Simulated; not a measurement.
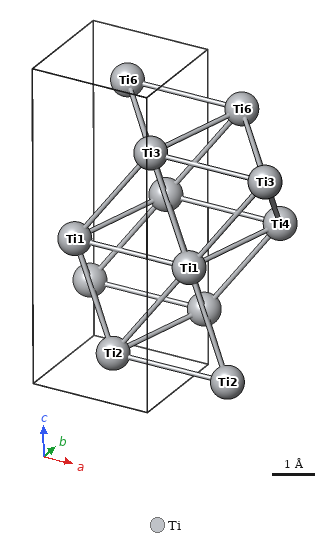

The structure as given in the input (ball-and-stick view of the reduced cell, repeated 2 × 1 × 1, seen slightly off an axis; atoms are numbered from 1 in the order of the input). Near neighbours in the crystal (not all of them lie inside the picture): Ti has 12 Ti at 2.81 to 3.03 Å.

## Run report: Ti, single-point calculation

Ti (P-1, 6 atoms in the cell), computed with DFT PBE, scalar-relativistic, plane waves, PAW, no spin polarisation.

The structure derives from an entry of the Crystallography Open Database. It belongs to a series of runs on one base structure; here: band edges of the strained film's bulk. Figures and captions count atoms from 1; the log counts them from 0 in places.

The input:
```yaml
crystal:
  lattice:
    - [5.7453778114, -1.25265e-05, -0.0088443426]
    - [-2.8727076954, 8.6180486159, -0.0199898264]
    - [-1.6956529235, 1.0992688211, 2.1717644742]
  atoms:
    - { symbol: Ti, position: [0.2503496044, 0.4437009035, 0.597130314] }
    - { symbol: Ti, position: [0.2503496044, 0.1103675701, 0.597130314] }
    - { symbol: Ti, position: [0.2503496044, 0.7770342368, 0.597130314] }
    - { symbol: Ti, position: [0.7496503956, 0.5562990965, 0.402869686] }
    - { symbol: Ti, position: [0.7496503956, 0.2229657632, 0.402869686] }
    - { symbol: Ti, position: [0.7496503956, 0.8896324299, 0.402869686] }
basis:
  ecutwfc: 420
kpoints:
  mp_grid: { grid: [7, 4, 16] }
hamiltonian:
  xc: pbe
scf:
  occupations: { method: gaussian, width: 0.1 }
output:
  forces: true
  stress: true
  eigenvalues: true
```

Machine: 8 threads of AMD EPYC (Zen 3), 189 GiB of memory available, shared host.

Launched with:
```bash
dft run input.yaml --threads 8 --pin off --max-ram 20480MiB --backend cpu --events-out ev --progress --plain --runs-dir out
```

The program's output:
```
Engine: dft, x86_64-unknown-linux-gnu
Pseudopotentials: kind: paw
Pseudopotential: Ti, paw, valence charge 12, recommended cutoff 420 eV (normal), Ti.paw
Functional definition: PBE
  parameter kappa = 0.804
  parameter beta = 0.06672455060314922
  exchange = pbe_x(kappa = kappa, mu = beta*pi^2/3)
  correlation = pbe_c(beta = beta)
Crystal: 6 atoms, lattice volume = 107.557 Å³
Basis set: ecut = 420 eV, 2079 PW (Γ), exchange–correlation on 80×128×40 points (8 copies of the dense FFT grid, shifted against one another)
Bands: 44, of which v1, the nominal top of the filled ones, is band 36 counted from 1 (35 counted from 0)
Symmetry: 6 space group operations
Space group: P-1 (ITA 2), of the structure as read, at distance tolerance 4.8e-5 Å
k-points: 226 of 448
Non-local potential: Ti, projectors of the file, l = 0: 3, l = 1: 2, l = 2: 3, l = 3: 1
PAW form: soft (Blöchl's): semilocal exchange-correlation on the pseudo side does not see the compensation charge
PAW one-centre angular grid: Ti, 590 points (default); XC on 64 Gauss nodes
Initial density: superposition of atomic densities (neutral atoms: chi_scale 0, normalization atom), corrected by the library's trained network
Initial wavefunctions: pseudopotential atomic-orbital guess
Functional: x = pbe(κ = 0.804, μ = 0.2195149727645171), c = pbe(β = 0.06672455060314922)
SCF iter   1: F=—  HF=-14997.880463 eV  |F-HF|=—  |Δ(HF+E_count)|=         —  Δρ=4.30e-3  dr2=8.34e-3  ethr=1.77e-3  ⟨swp⟩=6.6  Hψ=39430  notcnv=0
preconditioner: auto → Kerker (q_TF=auto, 2.552 Å⁻¹)  [metal: Δε(μ)=0.002 eV  Ē_g=2.348 eV  σ=0.100 eV  W_gap=0.01  n_scr=28 (ndim 8)  ℏωp=17.5 eV  f_vac=0.000  D(μ)=7.27/eV (n_scr^D=76)]
SCF iter   2: F=—  HF=-14997.879672 eV  |F-HF|=—  |Δ(HF+E_count)|=   7.90e-4  Δρ=2.42e-3  dr2=3.29e-3  ethr=1.16e-5  ⟨swp⟩=2.1  Hψ=13735  notcnv=0  defer=1
SCF iter   3: F=—  HF=-14997.880192 eV  |F-HF|=—  |Δ(HF+E_count)|=   5.20e-4  Δρ=4.91e-4  dr2=1.49e-4  ethr=4.57e-6  ⟨swp⟩=3.0  Hψ=19571  notcnv=0  defer=1
SCF iter   4: F=—  HF=-14997.880181 eV  |F-HF|=—  |Δ(HF+E_count)|=   1.10e-5  Δρ=1.68e-4  dr2=2.03e-5  ethr=2.08e-7  ⟨swp⟩=2.0  Hψ=16471  notcnv=0  defer=1
SCF iter   5: F=—  HF=-14997.880172 eV  |F-HF|=—  |Δ(HF+E_count)|=   9.09e-6  Δρ=8.11e-5  dr2=4.56e-6  ethr=2.83e-8  ⟨swp⟩=1.4  Hψ=10928  notcnv=0  defer=3
SCF iter   6: F=—  HF=-14997.880173 eV  |F-HF|=—  |Δ(HF+E_count)|=   9.66e-7  Δρ=2.05e-5  dr2=3.64e-7  ethr=6.33e-9  ⟨swp⟩=1.0  Hψ=9773  notcnv=0  defer=3
SCF iter   7: F=-14997.880173 eV  HF=-14997.880173 eV  |F-HF|=3.68e-9  |Δ(HF+E_count)|=   2.96e-8  Δρ=3.07e-6  dr2=9.59e-9  ethr=1.39e-10  ⟨swp⟩=7.3  Hψ=33330  notcnv=0
SCF 1 converged in 7 iterations: F = -14997.880173 eV  dr2 = 9.59e-9
  greatest PAW one-centre occupation: 0.999 electrons in one spin orbital (limit 2), on the Ti atom at site 5 (counted from 0), in its partial waves of l = 0
SCF converged after 7 iterations
Free energy (F): -14997.880173 eV
Harris-Foulkes:  -14997.880173 eV  (|F-HF|=3.68e-9)
Internal energy: -14997.843427 eV  (E = F + TS)
E sigma→0 (E₀):  -14997.861800 eV
Entropy (-TS):   -0.036746 eV (-6.124 meV/atom)
Fermi energy:    12.853543 eV
--- Per-component energies (eV) ---
  E_band       = -981.998958
  E_kinetic    = 1629.584440
  E_local      = -4985.425344  (includes V_loc(G=0)·N_el)
  E_nonlocal   = 48.262847
  E_hartree    = 2039.612701
  E_xc         = -583.181202
  E_vxc        = -729.419077  (∫ρ·V_xc dr)
  E_paw        = -6284.848386  (= ΣΔE_a)
  E_vpaw       = -1024.233529  (= ΣTr[D̂ρ^β])
  E_aug_tail   = 0.000718  (compensation charges beyond the density's cutoff)
  E_ewald      = -6861.849201
  E_smearing   = -0.036746  (= −TS)
  E_closure    = -0.000000  (closes the sum)
  Σ components = -14997.880173   (vs F -14997.880173, Δ=0.00e0)
--- Forces (eV/Å), atoms counted from 1 ---
  atom   1  Ti     0.00408348     0.00652495    -0.00269733
  atom   2  Ti     0.00408348     0.00652495    -0.00269733
  atom   3  Ti     0.00408348     0.00652495    -0.00269733
  atom   4  Ti    -0.00408348    -0.00652495     0.00269733
  atom   5  Ti    -0.00408348    -0.00652495     0.00269733
  atom   6  Ti    -0.00408348    -0.00652495     0.00269733
  max |Σ_I F_I| component: 3.47e-18 eV/Å
--- Stress (GPa, compression-positive) ---
       -6.083628       1.731879       0.026677
        1.731879      -3.552665      -0.016502
        0.026677      -0.016501      -0.048262
  P = ⅓ Tr σ = -3.2282 GPa (-32.282 kbar)
--- Band table (eV; the first three rows and the last of 226) ---
  k-point 0: bands = ["-43.9747", "-43.8999", "-43.8999", "-43.8520", "-43.8288", "-43.8288", "-20.5441", "-20.3638", "-20.3638", "-20.2857", "-20.2857", "-20.1918", "-20.1918", "-20.0502", "-20.0502", "-19.9971", "-19.9971", "-19.9844", "-19.9302", "-19.9149", "-19.9040", "-19.9040", "-19.8660", "-19.8494", "6.7792", "9.3099", "9.3099", "10.2913", "11.2761", "11.2761", "11.5258", "11.5258", "12.3121", "12.3121", "13.3022", "13.3022", "13.3422", "13.5511", "13.6251", "13.6697", "13.6697", "13.8907", "13.9683", "13.9683"]
  k-point 1: bands = ["-43.9694", "-43.9073", "-43.8880", "-43.8519", "-43.8340", "-43.8262", "-20.5278", "-20.3777", "-20.3715", "-20.2842", "-20.2459", "-20.2317", "-20.1536", "-20.0568", "-20.0456", "-20.0107", "-19.9902", "-19.9886", "-19.9483", "-19.9203", "-19.9200", "-19.9131", "-19.8723", "-19.8700", "6.9289", "9.0098", "9.7687", "10.3528", "11.2206", "11.3117", "11.4286", "11.6973", "12.2012", "12.3017", "13.2841", "13.2857", "13.3429", "13.3882", "13.5723", "13.5919", "13.6432", "13.9508", "13.9671", "13.9960"]
  k-point 2: bands = ["-43.9543", "-43.9091", "-43.8737", "-43.8515", "-43.8413", "-43.8265", "-20.4827", "-20.3954", "-20.3756", "-20.2983", "-20.2249", "-20.1720", "-20.1575", "-20.0874", "-20.0299", "-20.0196", "-20.0089", "-19.9974", "-19.9849", "-19.9596", "-19.9439", "-19.9344", "-19.9240", "-19.8853", "7.3640", "8.9105", "10.2928", "10.5199", "11.1524", "11.3488", "11.4896", "11.7780", "12.0390", "12.2110", "12.7231", "13.1817", "13.2571", "13.4703", "13.5734", "13.6031", "13.6525", "13.8564", "13.9787", "13.9909"]
  k-point 225: bands = ["-43.9381", "-43.8877", "-43.8830", "-43.8733", "-43.8559", "-43.8393", "-20.4350", "-20.3717", "-20.3634", "-20.3535", "-20.2686", "-20.1262", "-20.1080", "-20.0906", "-20.0274", "-20.0212", "-20.0207", "-19.9835", "-19.9696", "-19.9432", "-19.9410", "-19.9176", "-19.9156", "-19.8798", "7.9022", "9.5072", "9.5580", "10.1214", "10.5948", "10.7593", "11.9352", "12.0336", "12.3171", "12.5282", "12.7174", "12.9374", "13.0899", "13.2460", "13.3815", "13.4934", "13.5398", "13.7152", "13.8545", "14.0385"]
```

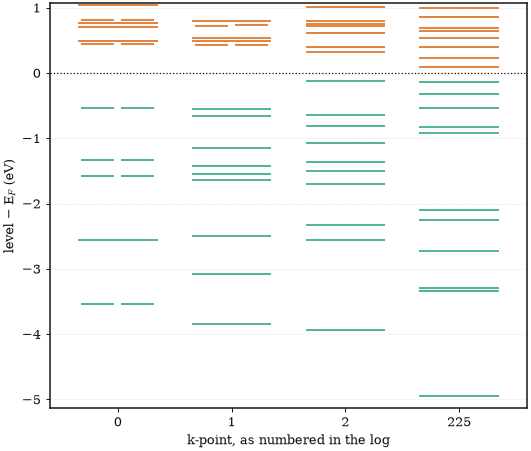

Kohn–Sham levels near the Fermi level (dotted) at the few k-points that the log prints; levels within 0.02 eV of each other stand side by side. The system is metallic on the full mesh.

Summary:

| quantity | value |
| --- | --- |
| outcome | converged |
| space group (tolerance 0.01 Å) | P-1 (2) |
| electrons treated | 72 |
| free energy | −14997.8802 eV |
| Fermi energy | 12.854 eV |
| gap on the k-point mesh | none (metallic) |
| pressure | −3.23 GPa |
| largest force (length of the vector) | 0.008 eV/Å |
| wall time | 29 s (CPU time 2.1 min) |
| peak memory | 1.1 GiB |
